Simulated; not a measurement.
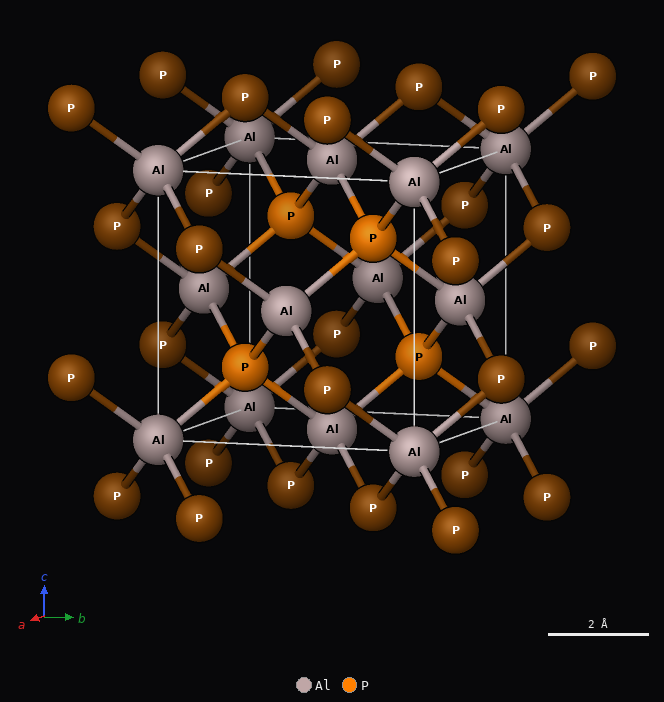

**Figure 1.** The structure as given in the input (ball-and-stick view of the cell 4 times as large as that of the calculation, set on its symmetry axes, seen slightly off an axis; neighbours outside the cell are drawn fainter). Near neighbours in the crystal (not all of them lie inside the picture): Al has 4 P at 2.36 Å; P has 4 Al at 2.36 Å.

# Run report: AlP, field-gradient calculation

- system: AlP (F-43m, 2 atoms in the cell)
- method: DFT, PBE, plane waves, PAW, spin-polarised

### Input file
```yaml
crystal:
  lattice:
    - [0.0, 2.7255, 2.7255]
    - [2.7255, 0.0, 2.7255]
    - [2.7255, 2.7255, 0.0]
  atoms:
    - { symbol: Al, position: [0.0, 0.0, 0.0] }
    - { symbol: P, position: [0.25, 0.25, 0.25] }
kpoints:
  mp_grid: { grid: [7, 7, 7] }
scf:
  occupations: { method: fermi_dirac, width: 0.02 }
hamiltonian:
  xc: pbe
  pseudopotentials: { kind: paw, frozen_core: stored }
output:
  forces: true
  stress: true
  populations: true
  efg: { quadrupole_moments_barn: { Al: 0.1466 } }
magnetization:
  spin_polarized: true
accuracy: medium
```

Launched with:
```bash
dft run input.yaml --threads 1 --pin off --max-ram 3072MiB --backend cpu --events-out ev --progress --plain --runs-dir out
```

### What the program printed
```
Engine: dft, x86_64-unknown-linux-gnu
Pseudopotentials: kind: paw
Pseudopotential: Al, paw, valence charge 3, recommended cutoff 420 eV (normal), Al.paw
Pseudopotential: P, paw, valence charge 5, recommended cutoff 420 eV (normal), P.paw
Functional definition: PBE
  parameter kappa = 0.804
  parameter beta = 0.06672455060314922
  exchange = pbe_x(kappa = kappa, mu = beta*pi^2/3)
  correlation = pbe_c(beta = beta)
Crystal: 2 atoms, lattice volume = 40.492 Å³
Basis set: ecut = 420 eV, 749 PW (Γ), exchange–correlation on 54×54×54 points (8 copies of the dense FFT grid, shifted against one another)
Bands: 8, of which v1, the nominal top of the filled ones, is band 4 counted from 1 (3 counted from 0)
Symmetry: 24 space group operations
Space group: F-43m (ITA 216), of the structure as read, at distance tolerance 3.4e-5 Å
k-points: 20 of 343 (time reversal used)
Non-local potential: Al, projectors of the file, l = 0: 2, l = 1: 2, l = 2: 1
Non-local potential: P, projectors of the file, l = 0: 2, l = 1: 2, l = 2: 2
PAW form: soft (Blöchl's): semilocal exchange-correlation on the pseudo side does not see the compensation charge
PAW one-centre angular grid: Al, 110 points (default); XC on 64 Gauss nodes
PAW one-centre angular grid: P, 110 points (default); XC on 64 Gauss nodes
Initial density: superposition of atomic densities (chi_scale 0.1, normalization cell, long waves kept (reshape's long-wave potential 0.00 eV rms))
Initial wavefunctions: pseudopotential atomic-orbital guess
Functional: x = pbe(κ = 0.804, μ = 0.2195149727645171), c = pbe(β = 0.06672455060314922)
SCF iter   1: F=—  HF=-1294.705314 eV  |F-HF|=—  |Δ(HF+E_count)|=         —  Δρ=2.26e-2 (↑2.26e-2 ↓2.26e-2)  dr2=1.07e0  dr2_m=0.00e0  M=0.000 μB ∫|m|=0.000 μB  β_m=0.30  ethr=3.10e-3  ⟨swp⟩=6.2  Hψ=1517  notcnv=0
preconditioner: auto → none  [insulator: Δε(μ)=2.270 eV  Ē_g=10.245 eV  σ=0.020 eV  W_gap=1.00  n_scr=8 (ndim 8)  ℏωp=16.5 eV  f_vac=0.000  D(μ)=0.00/eV (n_scr^D=0)  ε∞_Penn≈3.6]
SCF iter   2: F=—  HF=-1294.260099 eV  |F-HF|=—  |Δ(HF+E_count)|=   4.45e-1  Δρ=1.37e-2 (↑1.37e-2 ↓1.22e-2)  dr2=2.28e-1  dr2_m=2.55e-3  M=0.180 μB ∫|m|=0.180 μB  ethr=3.10e-3  ⟨swp⟩=2.9  Hψ=461  notcnv=0
Mixer restart at iter 2: flushing history
SCF iter   3: F=—  HF=-1294.483234 eV  |F-HF|=—  |Δ(HF+E_count)|=         —  Δρ=1.48e-2 (↑1.32e-2 ↓1.48e-2)  dr2=2.99e-1  dr2_m=2.54e-3  M=0.000 μB ∫|m|=0.008 μB  β_m=0.30  ethr=2.85e-3  ⟨swp⟩=3.1  Hψ=1241  notcnv=0
Mixer restart at iter 3: flushing history
SCF iter   4: F=—  HF=-1294.446511 eV  |F-HF|=—  |Δ(HF+E_count)|=         —  Δρ=9.16e-3 (↑9.16e-3 ↓9.16e-3)  dr2=1.12e-1  dr2_m=0.00e0  M=0.000 μB ∫|m|=0.000 μB  β_m=0.30  ethr=2.85e-3  ⟨swp⟩=5.1  Hψ=1080  notcnv=0
SCF iter   5: F=—  HF=-1294.435871 eV  |F-HF|=—  |Δ(HF+E_count)|=   1.06e-2  Δρ=6.25e-3 (↑6.25e-3 ↓6.25e-3)  dr2=4.76e-2  dr2_m=0.00e0  M=0.000 μB ∫|m|=0.000 μB  β_m=0.58  ethr=1.40e-3  ⟨swp⟩=1.0  Hψ=320  notcnv=0
SCF iter   6: F=—  HF=-1294.430777 eV  |F-HF|=—  |Δ(HF+E_count)|=   5.09e-3  Δρ=6.24e-4 (↑6.24e-4 ↓6.24e-4)  dr2=8.01e-4  dr2_m=0.00e0  M=0.000 μB ∫|m|=0.000 μB  β_m=0.55  ethr=5.95e-4  ⟨swp⟩=2.0  Hψ=238  notcnv=0
SCF iter   7: F=—  HF=-1294.430795 eV  |F-HF|=—  |Δ(HF+E_count)|=   1.75e-5  Δρ=1.59e-4 (↑1.59e-4 ↓1.59e-4)  dr2=2.90e-5  dr2_m=0.00e0  M=0.000 μB ∫|m|=0.000 μB  β_m=0.72  ethr=1.00e-5  ⟨swp⟩=2.7  Hψ=291  notcnv=0
SCF iter   8: F=—  HF=-1294.430775 eV  |F-HF|=—  |Δ(HF+E_count)|=   2.01e-5  Δρ=1.24e-5 (↑1.24e-5 ↓1.24e-5)  dr2=3.76e-7  dr2_m=0.00e0  M=0.000 μB ∫|m|=0.000 μB  β_m=0.76  ethr=3.62e-7  ⟨swp⟩=2.4  Hψ=240  notcnv=0
SCF iter   9: F=-1294.430775 eV  HF=-1294.430775 eV  |F-HF|=2.07e-8  |Δ(HF+E_count)|=   1.40e-7  Δρ=3.50e-6 (↑3.50e-6 ↓3.50e-6)  dr2=1.19e-8  dr2_m=0.00e0  M=0.000 μB ∫|m|=0.000 μB  ethr=1.25e-9  ⟨swp⟩=6.8  Hψ=972  notcnv=0
SCF 1 converged in 9 iterations: F = -1294.430775 eV  dr2 = 1.19e-8
  greatest PAW one-centre occupation: 0.781 electrons in one spin orbital (limit 2), on the P atom at site 1 (counted from 0), in its partial waves of l = 0
SCF converged after 9 iterations
Magnetization: 0.0000 μB (4.0000 up, 4.0000 down)
Absolute magnetization: 0.0000 μB (∫|ρ↑−ρ↓|)
Spin contamination: 0.0000 ħ² per cell (⟨S²⟩ above its minimum at these occupations)
Per-site moments (μB) at R_I (Å): [(0.0, 0.9736452981809761), (0.0, 0.9736452981809761)]
Free energy (F): -1294.430775 eV
Harris-Foulkes:  -1294.430775 eV  (|F-HF|=2.07e-8)
Internal energy: -1294.430775 eV  (E = F + TS)
E sigma→0 (E₀):  -1294.430775 eV
Fermi energy:    5.937090 eV
--- Per-component energies (eV) ---
  E_band       = 5.136920
  E_kinetic    = 94.116212
  E_local      = -81.861799  (includes V_loc(G=0)·N_el)
  E_nonlocal   = 44.713125
  E_hartree    = 24.899547
  E_xc         = -101.673643
  E_vxc        = -90.233621  (∫ρ·V_xc dr)
  E_paw        = -1036.950303  (= ΣΔE_a)
  E_vpaw       = -11.396064  (= ΣTr[D̂ρ^β])
  E_aug_tail   = 0.000001  (compensation charges beyond the density's cutoff)
  E_ewald      = -237.673915
  E_smearing   = -0.000000  (= −TS)
  E_closure    = -0.000000  (closes the sum)
  Σ components = -1294.430775   (vs F -1294.430775, Δ=0.00e0)
--- Forces (eV/Å), atoms counted from 1 ---
  atom   1  Al     0.00000000    -0.00000000     0.00000000
  atom   2  P     -0.00000000     0.00000000    -0.00000000
  max |Σ_I F_I| component: 5.55e-17 eV/Å
--- Stress (GPa, compression-positive) ---
        2.751614       0.000000      -0.000000
        0.000000       2.751614       0.000000
        0.000000       0.000000       2.751614
  P = ⅓ Tr σ = 2.7516 GPa (27.516 kbar)
--- PAW observables at the nuclei: V_zz in 10²¹ V/m², potentials from the cell's mean, atoms counted from 1 ---
  atom   1  Al V_zz =    +0.000000   η = 0.0000   by run symmetry: forbidden   C_q = +0.0000 MHz
            electrostatic potential = -1227.060505 V   contact ρ = 10084.142063 e/Å³   contact ρ_s (e/Å³): all electrons +0.000000, valence +0.000000
  atom   2  P  V_zz =    -0.000000   η = 0.0000   by run symmetry: forbidden
            electrostatic potential = -1493.486254 V   contact ρ = 16017.146842 e/Å³   contact ρ_s (e/Å³): all electrons +0.000000, valence +0.000000
--- Band table (eV; the first three rows and the last of 40) ---
  k-point 0 ↑: bands = ["-6.4345", "5.0939", "5.0939", "5.0939", "8.4436", "9.6634", "9.6634", "9.6634"]
  k-point 1 ↑: bands = ["-6.2092", "3.5964", "4.9064", "4.9064", "8.8119", "10.0134", "10.0134", "10.4408"]
  k-point 2 ↑: bands = ["-5.5915", "1.3884", "4.5715", "4.5715", "8.3175", "10.2253", "10.2253", "12.5562"]
  k-point 19 ↓: bands = ["-4.0963", "0.1597", "1.6924", "2.8127", "8.7641", "10.7809", "11.9127", "12.1908"]
--- Löwdin populations: 2 sites ---
  site symbol       q [e]    m [muB]
     0     Al      2.5994     0.0000
     1      P      5.3408     0.0000
  spilling = 0.007483 (of n_electrons = 8.000000)
```

### File populations.tsv
```
# site	symbol	l	j	q_up	q_dn
# orbitals = lowdin
# n_electrons = 8.000000
# spilling = 0.007483
0	Al	0_3S	-	0.421588	0.421588
0	Al	1_3P	-	0.878090	0.878090
1	P	0_3S	-	0.665462	0.665462
1	P	1_3P	-	2.004927	2.004927
```

### Key numbers

- outcome: converged
- space group (tolerance 0.01 Å): F-43m (216)
- electrons treated: 8
- free energy: −1294.4308 eV
- Fermi energy: 5.937 eV
- gap on the k-point mesh: 1.70 eV
- net moment of the cell: 0.00 μB
- integrated absolute moment: 0.00 μB
- pressure: 2.75 GPa
- field gradient V_zz (10²¹ V/m²): zero at all sites
- largest force (length of the vector), held atoms and coordinates included: under 0.001 eV/Å
- hardware: 1 thread of Intel Xeon @ 2.50GHz (Skylake/Cascade Lake), 32 GiB of memory available, shared host
- wall time: 2.3 s
- peak memory: 0.34 GiB

### Remarks

Settings chosen away from the usual ones: magnetization = {"spin_polarized": true}, kpoints.mp_grid.grid = [7, 7, 7], accuracy = "medium". These settings are looser than, or depart from, a standard set-up, so the numbers are not reference values for this system. The program warns: spin is on but no starting moments are given.
